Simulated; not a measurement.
Molecular dynamics, with input and output: C2H6BNS

System: C2H6BNS.
Method: RKS revPBE-d3bjatm/def2-SVP.

The geometry comes from this level: PBE0-D4/def2-TZVP. Figures and captions count atoms from 1; the log counts them from 0 in places.

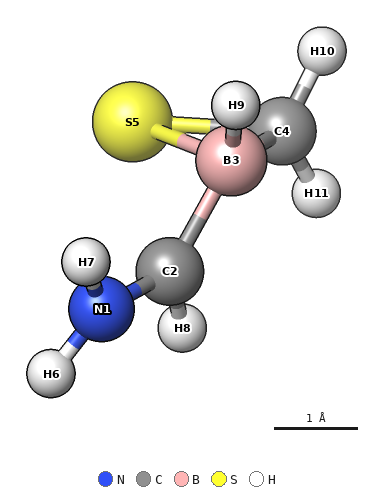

Figure 1. The input geometry (ball-and-stick view, seen at a tilt; atoms are numbered from 1 in the order of the input).

Input file
```yaml
crystal:
  periodic: [false, false, false]
  atoms:
    - {symbol: N, position_ang: [-1.412914, 1.107090, 0.851281]}
    - {symbol: C, position_ang: [-0.760543, 0.100486, 0.280213]}
    - {symbol: B, position_ang: [0.765478, -0.074041, 0.286746]}
    - {symbol: C, position_ang: [1.200822, -1.168722, -0.739927]}
    - {symbol: S, position_ang: [0.585687, 0.294784, -1.621734]}
    - {symbol: H, position_ang: [-2.382869, 1.290769, 0.662822]}
    - {symbol: H, position_ang: [-0.891394, 1.835922, 1.309221]}
    - {symbol: H, position_ang: [-1.405151, -0.642173, -0.181305]}
    - {symbol: H, position_ang: [1.487877, 0.580572, 0.981482]}
    - {symbol: H, position_ang: [2.266794, -1.319139, -0.878585]}
    - {symbol: H, position_ang: [0.611813, -2.062647, -0.929416]}
basis:
  gaussian: {orbitals: def2-SVP}
hamiltonian: {xc: {name: revPBE}, dispersion: d3bjatm}
md: {timestep: 1 fs, n_steps: 20, ensemble: nve, temperature: 300, initial_velocities: maxwell_boltzmann, seed: 821}
```

Run on 4 CPU threads, shared host.

Command:
```bash
dft run in.yaml --threads 4 --pin off --events-out ev --progress --plain --max-ram 10444MiB
```

Log
```
Functional definition: revPBE
  name "revPBE"
  cite "Zhang & Yang, Phys. Rev. Lett. 80, 890 (1998) doi:10.1103/PhysRevLett.80.890"
  cite "Perdew, Burke & Ernzerhof, Phys. Rev. Lett. 77, 3865 (1996) doi:10.1103/PhysRevLett.77.3865"
  parameter kappa = 1.245
  parameter beta = 0.06672455060314922
  exchange = pbe_x(kappa = kappa, mu = beta*pi^2/3)
  correlation = pbe_c(beta = beta)
1195 factors; their error is unknown
mean field evaluation 1: about -15148.7743 eV, gradient 7.6e1 eV
mean field evaluation 2: about -15113.4121 eV, gradient 1.3e2 eV
mean field evaluation 4: about -15162.6747 eV, gradient 1.7e1 eV
mean field evaluation 8: about -15163.6360 eV, gradient 1.8e-1 eV
mean field evaluation 16: about -15163.5744 eV, gradient 5.7e-4 eV
mean field -15163.57439928 eV, -557.2510809336 hartree, gradient 5.9e-5 eV, S^2 0.000000; 0 other end points of the search recorded, 0 dependent functions left out
the calculation of the forces begins
reference -15163.57444068 eV, -557.2510824552 hartree; 23, 23 occupied and 81, 81 virtual orbitals, 1195 factors
md step     0: t =     0.00 fs  T =   300.0 K  F+E_penalty+E_count = -15164.20976016 eV  E_kin = 0.349002 eV  conserved = -15163.86075816 eV  (29 SCF iters)
these checks for a lower state are left out or cut short: starts, cluster_reference, orbital_swaps, neighbouring_geometries, increment
1195 factors; their error is unknown
mean field -15163.56598239 eV, -557.2507716186 hartree, gradient 2.1e-5 eV, S^2 0.000000; 0 other end points of the search recorded, 0 dependent functions left out
[... from here on the field's lines of each further geometry are left out, up to the last ...]
md step     1: t =     1.00 fs  T =   293.2 K  F+E_penalty+E_count = -15164.20047380 eV  E_kin = 0.341122 eV  conserved = -15163.85935146 eV  (31 SCF iters, 3 dispersion substeps)
md step     2: t =     2.00 fs  T =   242.7 K  F+E_penalty+E_count = -15164.13636963 eV  E_kin = 0.282334 eV  conserved = -15163.85403586 eV  (32 SCF iters, 3 dispersion substeps)
md step     3: t =     3.00 fs  T =   206.8 K  F+E_penalty+E_count = -15164.09264437 eV  E_kin = 0.240535 eV  conserved = -15163.85210975 eV  (32 SCF iters, 3 dispersion substeps)
md step     4: t =     4.00 fs  T =   211.2 K  F+E_penalty+E_count = -15164.09988006 eV  E_kin = 0.245662 eV  conserved = -15163.85421804 eV  (32 SCF iters, 3 dispersion substeps)
md step     5: t =     5.00 fs  T =   231.7 K  F+E_penalty+E_count = -15164.12686724 eV  E_kin = 0.269493 eV  conserved = -15163.85737406 eV  (33 SCF iters, 3 dispersion substeps)
md step     6: t =     6.00 fs  T =   228.9 K  F+E_penalty+E_count = -15164.12481316 eV  E_kin = 0.266273 eV  conserved = -15163.85853996 eV  (32 SCF iters, 3 dispersion substeps)
md step     7: t =     7.00 fs  T =   191.1 K  F+E_penalty+E_count = -15164.07789418 eV  E_kin = 0.222282 eV  conserved = -15163.85561255 eV  (32 SCF iters, 3 dispersion substeps)
md step     8: t =     8.00 fs  T =   153.9 K  F+E_penalty+E_count = -15164.03079525 eV  E_kin = 0.178984 eV  conserved = -15163.85181121 eV  (33 SCF iters, 3 dispersion substeps)
md step     9: t =     9.00 fs  T =   159.2 K  F+E_penalty+E_count = -15164.03808420 eV  E_kin = 0.185218 eV  conserved = -15163.85286644 eV  (32 SCF iters, 3 dispersion substeps)
md step    10: t =    10.00 fs  T =   195.8 K  F+E_penalty+E_count = -15164.08497105 eV  E_kin = 0.227836 eV  conserved = -15163.85713518 eV  (32 SCF iters, 3 dispersion substeps)
md step    11: t =    11.00 fs  T =   216.2 K  F+E_penalty+E_count = -15164.10998400 eV  E_kin = 0.251489 eV  conserved = -15163.85849525 eV  (32 SCF iters, 3 dispersion substeps)
md step    12: t =    12.00 fs  T =   202.1 K  F+E_penalty+E_count = -15164.09117365 eV  E_kin = 0.235062 eV  conserved = -15163.85611142 eV  (32 SCF iters, 3 dispersion substeps)
md step    13: t =    13.00 fs  T =   177.0 K  F+E_penalty+E_count = -15164.06028898 eV  E_kin = 0.205921 eV  conserved = -15163.85436809 eV  (32 SCF iters, 3 dispersion substeps)
md step    14: t =    14.00 fs  T =   161.9 K  F+E_penalty+E_count = -15164.04329577 eV  E_kin = 0.188390 eV  conserved = -15163.85490589 eV  (32 SCF iters, 3 dispersion substeps)
md step    15: t =    15.00 fs  T =   153.7 K  F+E_penalty+E_count = -15164.03438537 eV  E_kin = 0.178796 eV  conserved = -15163.85558929 eV  (32 SCF iters, 3 dispersion substeps)
md step    16: t =    16.00 fs  T =   145.7 K  F+E_penalty+E_count = -15164.02445050 eV  E_kin = 0.169529 eV  conserved = -15163.85492157 eV  (32 SCF iters, 3 dispersion substeps)
md step    17: t =    17.00 fs  T =   145.4 K  F+E_penalty+E_count = -15164.02339120 eV  E_kin = 0.169201 eV  conserved = -15163.85419063 eV  (32 SCF iters, 3 dispersion substeps)
md step    18: t =    18.00 fs  T =   159.4 K  F+E_penalty+E_count = -15164.04100491 eV  E_kin = 0.185435 eV  conserved = -15163.85556963 eV  (31 SCF iters, 3 dispersion substeps)
md step    19: t =    19.00 fs  T =   173.6 K  F+E_penalty+E_count = -15164.05886115 eV  E_kin = 0.201921 eV  conserved = -15163.85694000 eV  (32 SCF iters, 3 dispersion substeps)
the calculation of the forces begins
reference -15163.42796263 eV, -557.2456994861 hartree; 23, 23 occupied and 81, 81 virtual orbitals, 1195 factors
1195 factors; their error is unknown
mean field evaluation 192: about -15163.4910 eV, gradient 5.5e-2 eV
mean field -15163.42792054 eV, -557.2456979392 hartree, gradient 2.7e-5 eV, S^2 0.000000; 1 other end points of the search recorded, 0 dependent functions left out
the calculation of the forces begins
reference -15163.42796263 eV, -557.2456994861 hartree; 23, 23 occupied and 81, 81 virtual orbitals, 1195 factors
md step    20: t =    20.00 fs  T =   172.8 K  F+E_penalty+E_count = -15164.05733238 eV  E_kin = 0.201035 eV  conserved = -15163.85629766 eV  (31 SCF iters, 3 dispersion substeps)
```

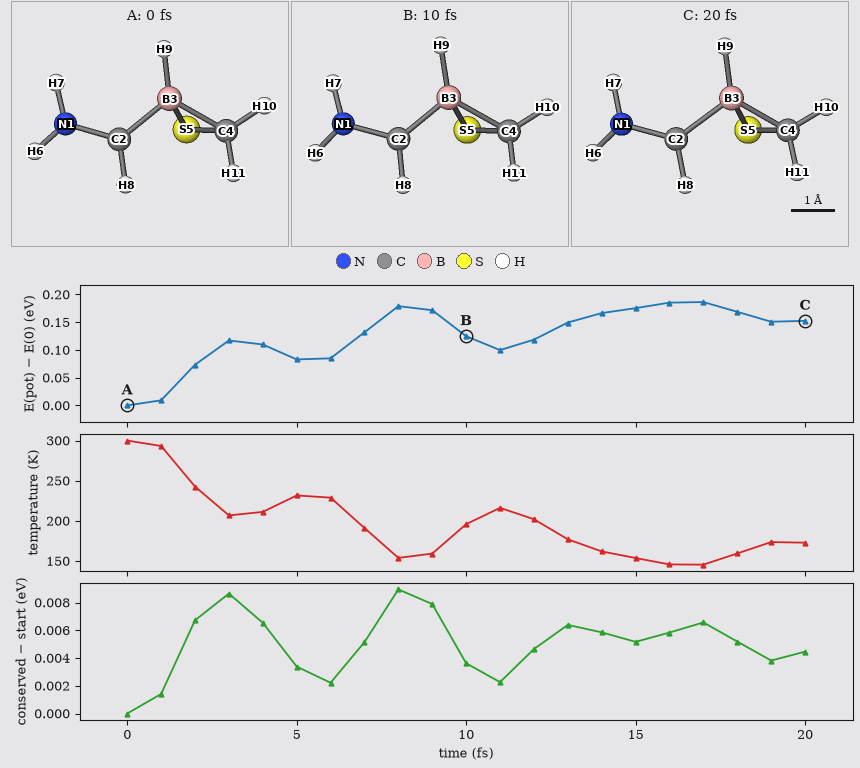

Figure 2. Frames of the molecular dynamics (ball-and-stick, seen at a tilt) above the curves, on which the letters mark them. The trajectory kept here has 21 frames over 20 fs. The temperature starts at 300 K, ranges from 145 to 300 K and averages 173 K over the second half. The potential energy ends 0.152 eV above its first value. The conserved quantity stays within 0.0089 eV. After an unweighted best fit of the last frame on the first, the root-mean-square displacement is 0.10 Å.

```
Total energy: -15164.05737447 eV, -557.2688299447 hartree
Atom 0 at    -1.487568     1.143102     0.904383 Å, force     0.773862     0.117304    -0.209878 eV/Å
Atom 1 at    -0.807230     0.111628     0.362403 Å, force     1.175778    -0.759562    -0.496630 eV/Å
Atom 2 at     0.804848    -0.136741     0.334697 Å, force    -1.019690     1.259628     0.250048 eV/Å
Atom 3 at     1.235630    -1.183036    -0.748237 Å, force    -0.811582     0.711125     0.144377 eV/Å
Atom 4 at     0.608713     0.300019    -1.686240 Å, force     0.001322    -0.128919     0.791825 eV/Å
Atom 5 at    -2.436172     1.355603     0.593370 Å, force    -0.115404    -0.014244     0.053794 eV/Å
Atom 6 at    -0.933938     1.963565     1.210231 Å, force    -0.295970    -0.428132    -0.002411 eV/Å
Atom 7 at    -1.418935    -0.692653    -0.111431 Å, force    -0.097499     0.444530     0.200475 eV/Å
Atom 8 at     1.538594     0.539979     1.095384 Å, force    -0.294771    -0.384631    -0.526922 eV/Å
Atom 9 at     2.271946    -1.360940    -0.920022 Å, force     1.502461     0.026893    -0.085524 eV/Å
Atom 10 at     0.689928    -2.078976    -0.984144 Å, force    -0.818506    -0.843992    -0.119156 eV/Å
Dipole moment:    -0.730558     0.220630     0.315172 e Å
```

Trajectory as extended XYZ (Å, eV, eV/Å), 9 of the 21 frames kept, from step=0 to step=20
```
11
Properties=species:S:1:pos:R:3:forces:R:3 step=0 time_fs=0.0 energy=-15164.20976 temperature=300.0
N    -1.4129    1.1071    0.8513   -0.1463   0.0449   0.2002
C    -0.7605    0.1005    0.2802    0.1145  -0.2600   0.0961
B     0.7655   -0.0740    0.2867    0.1130  -0.0699   0.2027
C     1.2008   -1.1687   -0.7399    0.0265  -0.1034   0.1348
S     0.5857    0.2948   -1.6217    0.0034   0.5055  -0.7376
H    -2.3829    1.2908    0.6628   -0.6877   0.1682  -0.1008
H    -0.8914    1.8359    1.3092    0.3354   0.5203   0.3219
H    -1.4052   -0.6422   -0.1813   -0.3691  -0.4202  -0.2391
H     1.4879    0.5806    0.9815    0.3127   0.2600   0.2915
H     2.2668   -1.3191   -0.8786    0.6242  -0.0982  -0.0731
H     0.6118   -2.0626   -0.9294   -0.3267  -0.5471  -0.0966
11
Properties=species:S:1:pos:R:3:forces:R:3 step=2 time_fs=2.0 energy=-15164.13637 temperature=242.7
N    -1.4218    1.1091    0.8577    0.0340   1.1138   0.5334
C    -0.7532    0.0968    0.2869   -0.2171   0.8866   0.6301
B     0.7599   -0.0697    0.3061    0.0965  -1.0302  -0.9405
C     1.2079   -1.1758   -0.7499    0.5177  -0.5380   0.1660
S     0.5874    0.2954   -1.6295    0.0501   0.3253  -0.3915
H    -2.4135    1.2915    0.6337    0.5106   0.0239   0.1803
H    -0.8757    1.8845    1.3038   -0.6522  -0.7133  -0.4222
H    -1.4204   -0.6007   -0.1590   -0.7427  -1.1776  -0.6899
H     1.4549    0.5555    0.9967    0.8768   0.7661   0.7838
H     2.3208   -1.3251   -0.9010   -0.9044   0.0102   0.1404
H     0.5793   -2.0897   -0.9218    0.4307   0.3333   0.0101
11
Properties=species:S:1:pos:R:3:forces:R:3 step=5 time_fs=5.0 energy=-15164.12687 temperature=231.7
N    -1.4351    1.1175    0.8697    0.1358   0.3249  -0.0171
C    -0.7453    0.0959    0.2999   -2.3804   0.2488  -0.0355
B     0.7532   -0.0698    0.3290    1.3276  -0.9260  -0.9596
C     1.2212   -1.1893   -0.7636   -0.0230  -0.0726   0.5357
S     0.5900    0.2970   -1.6418    0.1245   0.0558   0.0817
H    -2.4205    1.2940    0.6041    0.6263   0.0187   0.2505
H    -0.8973    1.9084    1.2677   -0.4150  -0.3718  -0.1657
H    -1.4811   -0.6092   -0.1659    0.6655  -0.0229   0.1083
H     1.4620    0.5671    1.0689    0.2208   0.1766   0.0523
H     2.3358   -1.3336   -0.9240   -0.9991  -0.0221   0.1858
H     0.5645   -2.1037   -0.9101    0.7170   0.5905  -0.0364
11
Properties=species:S:1:pos:R:3:forces:R:3 step=8 time_fs=8.0 energy=-15164.03080 temperature=153.9
N    -1.4472    1.1270    0.8815    0.6505  -1.6560  -0.5447
C    -0.7532    0.0972    0.3131   -2.3365   0.0152  -0.2524
B     0.7567   -0.0773    0.3443    1.7954  -0.3644  -0.5357
C     1.2337   -1.2026   -0.7732   -1.4314   1.7362   1.2421
S     0.5930    0.2987   -1.6540    0.1497  -0.1587   0.4463
H    -2.3876    1.2999    0.5917   -0.9683   0.2139  -0.1953
H    -0.9458    1.9119    1.2222    0.7620   1.1114   0.6057
H    -1.4940   -0.6267   -0.1682    0.9844   0.4210   0.4075
H     1.4886    0.5942    1.1456   -0.5166  -0.5253  -0.8180
H     2.2817   -1.3451   -0.9334    1.1550  -0.2055  -0.0954
H     0.6025   -2.0770   -0.9027   -0.2442  -0.5878  -0.2603
11
Properties=species:S:1:pos:R:3:forces:R:3 step=10 time_fs=10.0 energy=-15164.08497 temperature=195.8
N    -1.4534    1.1288    0.8878    0.5508  -0.3531  -0.2692
C    -0.7679    0.0982    0.3210   -0.6183   0.5202   0.1442
B     0.7668   -0.0841    0.3519    1.1228  -0.2362  -0.6157
C     1.2372   -1.2055   -0.7750   -1.1232   2.0469   1.3031
S     0.5952    0.2997   -1.6614    0.1503  -0.2441   0.5993
H    -2.3996    1.3124    0.5778   -0.4278   0.0887  -0.0243
H    -0.9502    1.9559    1.2155    0.1458  -0.0994   0.1197
H    -1.4570   -0.6206   -0.1518    0.1102  -0.2001  -0.0293
H     1.4856    0.5909    1.1624   -0.4679  -0.5416  -0.8502
H     2.2844   -1.3612   -0.9421    1.1026  -0.1201  -0.0803
H     0.6231   -2.0787   -0.9087   -0.5454  -0.8611  -0.2974
11
Properties=species:S:1:pos:R:3:forces:R:3 step=12 time_fs=12.0 energy=-15164.09117 temperature=202.1
N    -1.4582    1.1295    0.8932   -0.2477   1.0418  -0.2402
C    -0.7846    0.1009    0.3294    1.2491   0.9842   0.5325
B     0.7808   -0.0919    0.3573   -0.0150  -0.3523  -0.9988
C     1.2373   -1.2021   -0.7728   -0.1160   0.8677   0.8387
S     0.5976    0.3004   -1.6682    0.1438  -0.2750   0.7000
H    -2.4267    1.3281    0.5634    0.6640  -0.1384   0.3529
H    -0.9487    1.9967    1.2137   -0.4049  -1.2057  -0.2741
H    -1.4162   -0.6226   -0.1368   -0.8275  -0.9060  -0.5215
H     1.4656    0.5677    1.1478   -0.0155  -0.1930  -0.4305
H     2.3255   -1.3813   -0.9532   -0.4074   0.1695   0.1626
H     0.6252   -2.1103   -0.9256   -0.0230   0.0072  -0.1216
11
Properties=species:S:1:pos:R:3:forces:R:3 step=15 time_fs=15.0 energy=-15164.03439 temperature=153.7
N    -1.4671    1.1355    0.8999   -0.7413   0.1848  -0.5242
C    -0.8019    0.1097    0.3444    1.5892  -0.6278  -0.3452
B     0.8002   -0.1063    0.3579   -1.6833  -0.6690  -1.6754
C     1.2369   -1.1931   -0.7648    0.2434  -0.5635   0.1844
S     0.6015    0.3008   -1.6768    0.1241  -0.2525   0.7954
H    -2.4225    1.3417    0.5666    0.2619  -0.1213   0.2445
H    -0.9698    1.9798    1.1952    0.2512  -0.1982   0.1503
H    -1.4074   -0.6792   -0.1449   -0.2272   0.2781   0.1719
H     1.4436    0.5271    1.1045    0.8841   0.5952   0.5248
H     2.3504   -1.3971   -0.9568   -1.1685   0.4004   0.3054
H     0.6319   -2.1472   -0.9568    0.4664   0.9737   0.1681
11
Properties=species:S:1:pos:R:3:forces:R:3 step=18 time_fs=18.0 energy=-15164.04100 temperature=159.4
N    -1.4797    1.1421    0.9035    0.3353  -1.1469  -0.4324
C    -0.8081    0.1144    0.3572    1.1736  -1.5870  -0.9003
B     0.8074   -0.1251    0.3463   -1.5977   0.3304  -0.7191
C     1.2375   -1.1869   -0.7552   -0.7129   0.0527   0.1539
S     0.6058    0.3005   -1.6832    0.0605  -0.1832   0.8178
H    -2.4051    1.3470    0.5873   -1.1063   0.1474  -0.2365
H    -0.9682    1.9492    1.1903    0.7565   0.8447   0.5275
H    -1.4208   -0.7163   -0.1412    0.2829   1.1072   0.6211
H     1.4870    0.5281    1.0951    0.3885   0.1568   0.0500
H     2.2924   -1.3815   -0.9369    0.6571   0.1774   0.0346
H     0.6707   -2.1127   -0.9760   -0.2375   0.1004   0.0836
11
Properties=species:S:1:pos:R:3:forces:R:3 step=20 time_fs=20.0 energy=-15164.05733 temperature=172.8
N    -1.4876    1.1431    0.9044    0.7739   0.1173  -0.2099
C    -0.8072    0.1116    0.3624    1.1758  -0.7596  -0.4966
B     0.8048   -0.1367    0.3347   -1.0197   1.2596   0.2500
C     1.2356   -1.1830   -0.7482   -0.8116   0.7111   0.1444
S     0.6087    0.3000   -1.6862    0.0013  -0.1289   0.7918
H    -2.4362    1.3556    0.5934   -0.1154  -0.0142   0.0538
H    -0.9339    1.9636    1.2102   -0.2960  -0.4281  -0.0024
H    -1.4189   -0.6927   -0.1114   -0.0975   0.4445   0.2005
H     1.5386    0.5400    1.0954   -0.2948  -0.3846  -0.5269
H     2.2719   -1.3609   -0.9200    1.5025   0.0269  -0.0855
H     0.6899   -2.0790   -0.9841   -0.8185  -0.8440  -0.1192
```

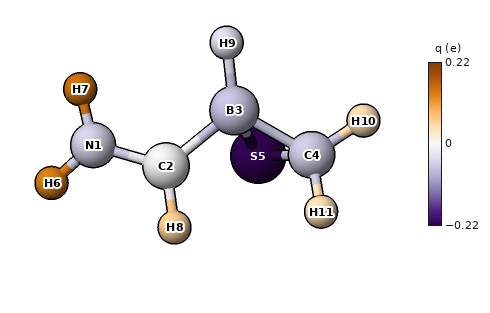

Figure 3. Mulliken charges, as the colour of each atom (ball-and-stick view, seen on its broad side; atoms are numbered from 1 in the order of the input). By element: N −0.05, C −0.06 to −0.01, B −0.07, S −0.21 and H −0.04 to +0.15 e.

Key numbers

```csv
quantity,value
outcome,finished
mean temperature over the second half,173 K
trajectory,"20 steps, 20 fs"
ensemble,nve
temperature in the input,300 K
time step,1 fs
potential energy (last step),−15164.0574 eV
mean-field energy (last step),−15163.4280 eV
dispersion energy (last step),−0.6294 eV
SCF solution under orbital rotations (last step),stable
largest force (length of the vector) (last step),1.640 eV/Å
dipole moment (last step),3.97 D
wall time,15 s (CPU time 54 s)
peak memory,0.16 GiB
```

Notes

So short a trajectory is not equilibrated.
